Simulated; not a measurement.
Run report: Ti8O, single-point calculation (part 1 of 3)

The run: single-point calculation of Ti8O (slab, 18 atoms in the cell). Method and program: DFT PBE, scalar-relativistic, plane waves, PAW, spin-polarised.

The structure derives from an entry of the Crystallography Open Database. Figures and captions count atoms from 1; the log counts them from 0 in places.

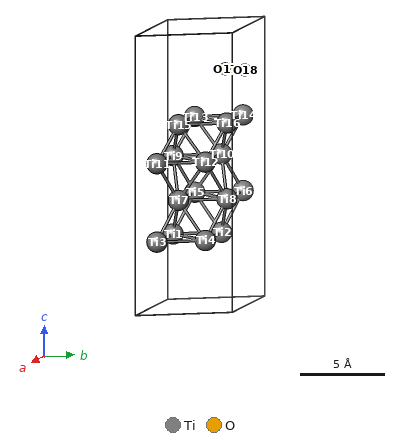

The structure (ball-and-stick view of the cell of the calculation, with the vacuum cut short, seen slightly off an axis; atoms are numbered from 1 in the order of the input).

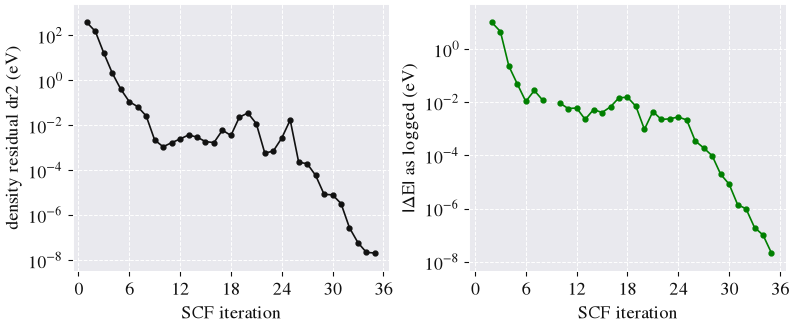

Convergence of the self-consistent field: density residual dr2 and size of the energy change against the SCF iteration. The residual falls unevenly and jumps up by a factor of two or more 4 times on the way down.

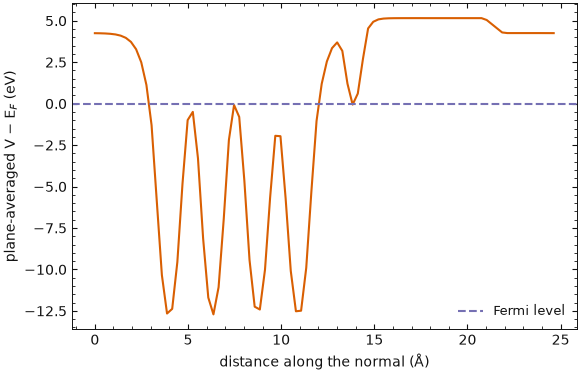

Plane average of the electrostatic potential energy of an electron across the cell, from the Fermi level. The vacuum level lies 5.16 eV above the Fermi level on the upper side and 4.26 eV on the lower.

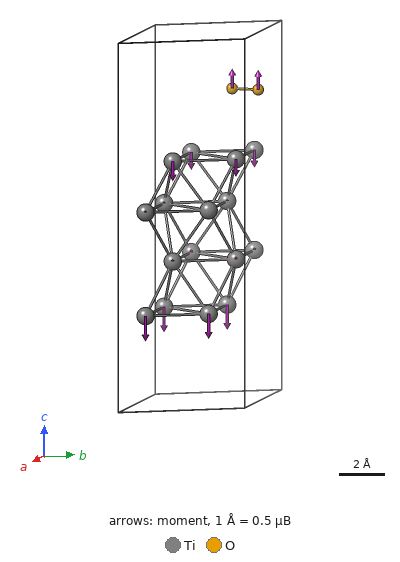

Magnetic moments of the sites as pink arrows (ball-and-stick view of the cell of the calculation, with the vacuum cut short, seen slightly off an axis); small moments hardly show. The run is collinear, so the axis drawn is arbitrary. Site moments: Ti1, Ti2, Ti3, Ti4 (−0.58 μB); Ti15 (−0.46 μB); O17, O18 (0.46 μB); Ti13, Ti14, Ti16 (−0.41 μB); Ti5 (0.07 μB); Ti6, Ti7, Ti8 (0.06 μB). They are counted near the atoms and needn't add up to the moment of the cell. Atoms are counted from 1 in the order of the input.

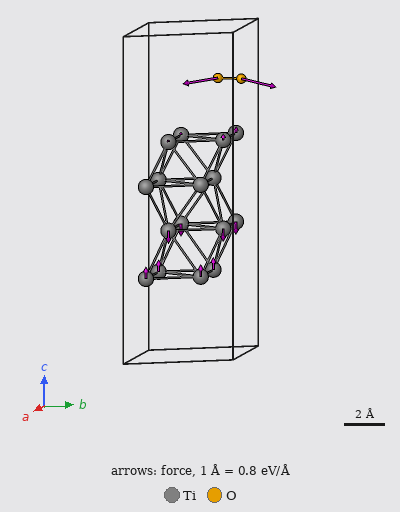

Forces on the atoms as pink arrows (ball-and-stick view of the cell of the calculation, with the vacuum cut short, seen slightly off an axis); the smallest are left out. The largest act on O17 (1.52 eV/Å); O18 (1.51 eV/Å); Ti6, Ti7, Ti8 (0.56 eV/Å); Ti5 (0.55 eV/Å), among others. Atoms are counted from 1 in the order of the input and aren't labelled in the picture. The geometry is not a stationary point of this energy.

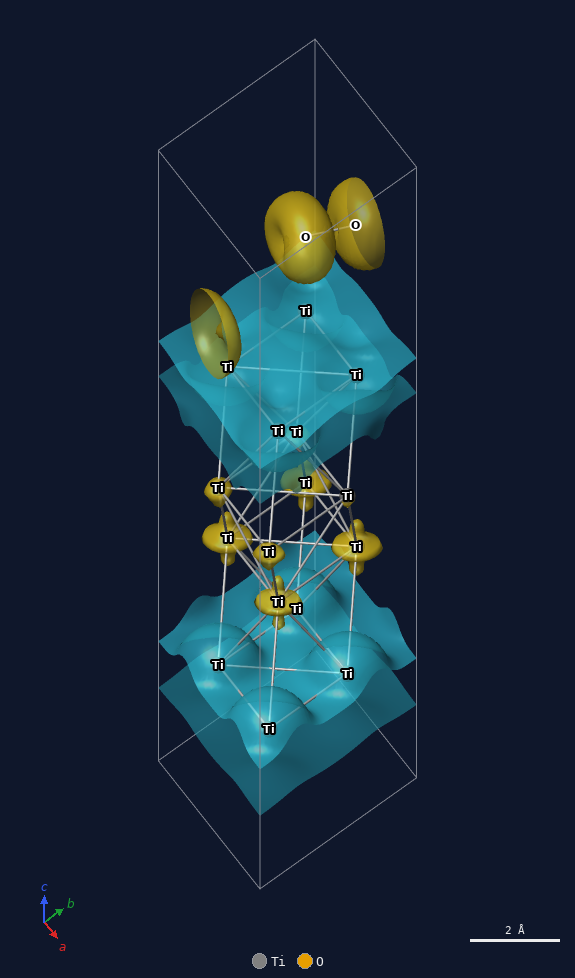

Isosurfaces of the magnetisation density (up minus down) at +0.03 (yellow) and −0.03 e/Å³ (cyan), seen at an oblique angle. Sticks mark near contacts. The largest spin moments sit on Ti: −0.5 μB (×8); O: +0.5 μB (×2) in one cell of 18 atoms: ferrimagnetic. The cell of the calculation (18 atoms) carries 4.3 μB net. The fields are those of the smooth PAW valence density.

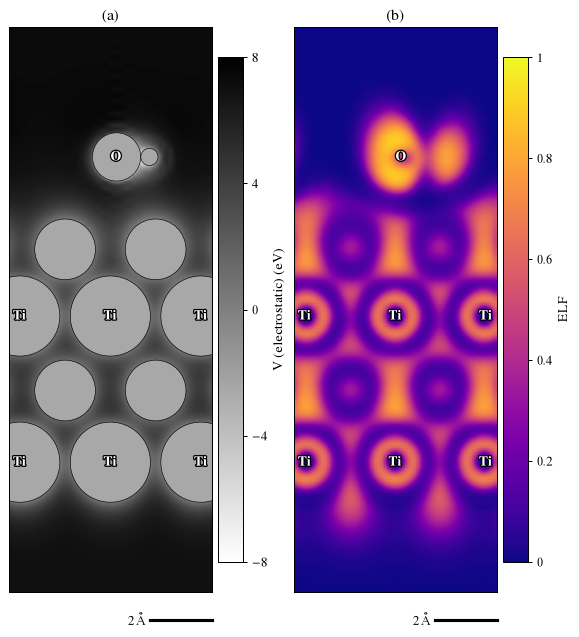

(a) electrostatic potential (local pseudopotential plus Hartree) felt by an electron; (b) electron localisation function on the (11̄0) plane of the calculation cell, a cut from vacuum to vacuum. Grey discs, where drawn, cover atomic cores. Atoms in the plane: Ti and O. Ti–Ti (2.94 Å): the ELF is about 0.30 at the midpoint; no localised pair between them. The strong features right at Ti lie inside the PAW spheres (semicore, d or f shells) and say nothing about bonding.

The input and output of the run follow.

### Input
```yaml
crystal:
  lattice:
    - [5.8769161224, 0.0, 0.0]
    - [-2.9384580612, 5.0895586579, 0.0]
    - [0.0, 0.0, 24.9046136988]
  atoms:
    - { symbol: Ti, position: [0.3333333333, 0.1666666667, 0.1606128105] }
    - { symbol: Ti, position: [0.3333333333, 0.6666666667, 0.1606128105] }
    - { symbol: Ti, position: [0.8333333333, 0.1666666667, 0.1606128105] }
    - { symbol: Ti, position: [0.8333333333, 0.6666666667, 0.1606128105] }
    - { symbol: Ti, position: [0.1666666667, 0.3333333333, 0.2539817354] }
    - { symbol: Ti, position: [0.1666666667, 0.8333333333, 0.2539817354] }
    - { symbol: Ti, position: [0.6666666667, 0.3333333333, 0.2539817354] }
    - { symbol: Ti, position: [0.6666666667, 0.8333333333, 0.2539817354] }
    - { symbol: Ti, position: [0.3333333333, 0.1666666667, 0.3510181726] }
    - { symbol: Ti, position: [0.3333333333, 0.6666666667, 0.3510181726] }
    - { symbol: Ti, position: [0.8333333333, 0.1666666667, 0.3510181726] }
    - { symbol: Ti, position: [0.8333333333, 0.6666666667, 0.3510181726] }
    - { symbol: Ti, position: [0.1666666667, 0.3333333333, 0.4378551633] }
    - { symbol: Ti, position: [0.1666666667, 0.8333333333, 0.4378551633] }
    - { symbol: Ti, position: [0.6666666667, 0.3333333333, 0.4378551633] }
    - { symbol: Ti, position: [0.6666666667, 0.8333333333, 0.4378551633] }
    - { symbol: O, position: [0.3562488543, 0.7124977086, 0.5583147712], spin: 1.0 }
    - { symbol: O, position: [0.477084479, 0.9541689581, 0.5583147712], spin: 1.0 }
basis:
  ecutwfc: 420
kpoints:
  mp_grid: { grid: [6, 6, 1] }
hamiltonian:
  xc: pbe
scf:
  occupations: { method: gaussian, width: 0.1 }
output:
  forces: true
  eigenvalues: true
  populations: true
  write_density: true
  write_potential: true
  elf: true
  volumetric_format: npy
magnetization:
  spin_polarized: true
efield:
  axis: 3
  dipole_correction: true
  ramp_width: 0.04
```

Launched with:
```bash
dft run input.yaml --threads 8 --pin off --max-ram 22528MiB --backend cpu --events-out ev --progress --plain --runs-dir out
```

### Output
```
Engine: dft, aarch64-unknown-linux-gnu
Pseudopotentials: kind: paw
Pseudopotential: Ti, paw, valence charge 12, recommended cutoff 420 eV (normal), Ti.paw
Pseudopotential: O, paw, valence charge 6, recommended cutoff 420 eV (normal), O.paw
Functional definition: PBE
  parameter kappa = 0.804
  parameter beta = 0.06672455060314922
  exchange = pbe_x(kappa = kappa, mu = beta*pi^2/3)
  correlation = pbe_c(beta = beta)
Crystal: 18 atoms, lattice volume = 744.920 Å³
Basis set: ecut = 420 eV, 14519 PW (Γ), exchange–correlation on 80×80×360 points (8 copies of the dense FFT grid, shifted against one another)
Bands: 124, of which v1, the nominal top of the filled ones, is band 102 counted from 1 (101 counted from 0)
Symmetry: 2 space group operations
k-points: 13 of 36 (time reversal used)
Non-local potential: Ti, projectors of the file, l = 0: 3, l = 1: 2, l = 2: 3, l = 3: 1
Non-local potential: O, projectors of the file, l = 0: 2, l = 1: 2, l = 2: 1
PAW form: soft (Blöchl's): semilocal exchange-correlation on the pseudo side does not see the compensation charge
PAW one-centre angular grid: Ti, 590 points (default); XC on 64 Gauss nodes
PAW one-centre angular grid: O, 110 points (default); XC on 64 Gauss nodes
Starting moments: Σ|m| = 2 μB on 2 of 18 sites
Initial wavefunctions: pseudopotential atomic-orbital guess
Functional: x = pbe(κ = 0.804, μ = 0.2195149727645171), c = pbe(β = 0.06672455060314922)
```

Time and hardware: the PBE single point behind this (18 atoms in its input) took 4.5 min (wall time) on 8 threads of Arm Neoverse N1, with a peak memory of 4.2 GiB. The host was shared, and the program was a development build.
